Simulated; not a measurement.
# CH4NO2 (charge +1): single-point calculation

CH4NO2, charge +1, SMILES [NH4+].O=C=O, computed with RHF-CCSD(T), frozen core/def2-TZVPPD.

The geometry: rigid move from PBE0-D4/def2-TZVP.

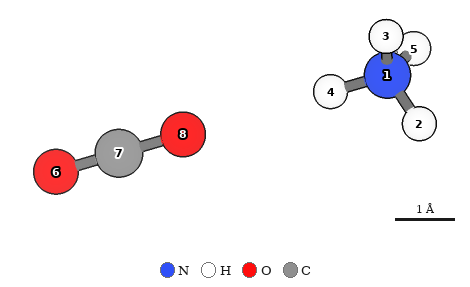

*The input geometry (ball-and-stick view, seen at a tilt; atoms are numbered from 1 in the order of the input).*

Bond lengths as drawn: C–O 1.14 to 1.17 Å and H–N 1.02 to 1.04 Å.

**The input**
```yaml
crystal:
  periodic: [false, false, false]
  atoms:
    - {symbol: N, position_ang: [-0.019926, -0.099750, -1.490685]}
    - {symbol: H, position_ang: [-0.282539, 0.802412, -1.891944]}
    - {symbol: H, position_ang: [-0.698383, -0.807157, -1.779031]}
    - {symbol: H, position_ang: [-0.005436, -0.031042, -0.457668]}
    - {symbol: H, position_ang: [0.906740, -0.363039, -1.831043]}
    - {symbol: O, position_ang: [0.057011, 0.305008, 4.524480]}
    - {symbol: C, position_ang: [0.045224, 0.226434, 3.383480]}
    - {symbol: O, position_ang: [0.033186, 0.146210, 2.218397]}
basis:
  gaussian: {orbitals: "def2-TZVPPD.json"}
total_charge: 1
correlation: {method: ccsd_t}
```

Run on 4 threads of Arm Neoverse V1, 23 GiB of memory available, shared host.

Run as:
```bash
dft run in.yaml --threads 4 --pin off --events-out ev --progress --plain --max-ram 9574MiB
```

**The program's output**
```
Functional definition: HF
  name "HF"
  cite "Fock, Z. Phys. 61, 126 (1930) doi:10.1007/BF01340294"
  parent pbe
  exchange = exact_x
  correlation = 0
1324 factors; integrals over basis functions are off by at most 1.3e-3 eV
mean field evaluation 1: about -6642.0964 eV, gradient 5.9e1 eV
mean field evaluation 2: about -6642.1002 eV, gradient 5.9e1 eV
mean field evaluation 4: about -6647.4761 eV, gradient 4.0e0 eV
mean field evaluation 8: about -6647.5213 eV, gradient 1.5e-1 eV
mean field evaluation 16: about -6647.5124 eV, gradient 1.4e0 eV
mean field -6647.52135502 eV, -244.2919039453 hartree, gradient 1.2e-6 eV, S^2 0.000000; 0 other end points of the search recorded, 0 dependent functions left out
4 core orbitals not correlated: weight in the atoms' cores, before any rotation towards them, 1.000 or more for the frozen orbitals, at most 0.000 for the correlated occupied ones
reference -6647.52135502 eV, -244.2919039453 hartree; 12, 12 occupied and 206, 206 virtual orbitals, 1324 factors
second order -22.55266679 eV of doubles, -0.00000000 eV of singles
cycle   1  -22.00243249 eV  change    5.5e-1 eV  update   1.2e-1
cycle   2  -22.60742929 eV  change   -6.0e-1 eV  update   4.1e-2
cycle   3  -22.75999750 eV  change   -1.5e-1 eV  update   1.7e-2
cycle   4  -22.74039468 eV  change    2.0e-2 eV  update   3.2e-3
cycle   5  -22.74070795 eV  change   -3.1e-4 eV  update   1.1e-3
cycle   6  -22.74073264 eV  change   -2.5e-5 eV  update   2.3e-4
cycle   7  -22.74050480 eV  change    2.3e-4 eV  update   8.2e-5
cycle   8  -22.74049812 eV  change    6.7e-6 eV  update   2.4e-5
perturbative correction -0.94783628 eV, -0.0348323407 hartree
Total energy: -6671.20968942 eV, -245.1624341780 hartree
```

**Key numbers**

```tsv
quantity	value
outcome	converged
total energy	−6671.2097 eV
mean-field energy	−6647.5214 eV
CCSD correlation	−22.7405 eV
(T) correction	−0.9478 eV
T1 diagnostic	0.015
SCF solution under orbital rotations	stable
wall time	65 s (CPU time 4.2 min)
peak memory	3.7 GiB
```
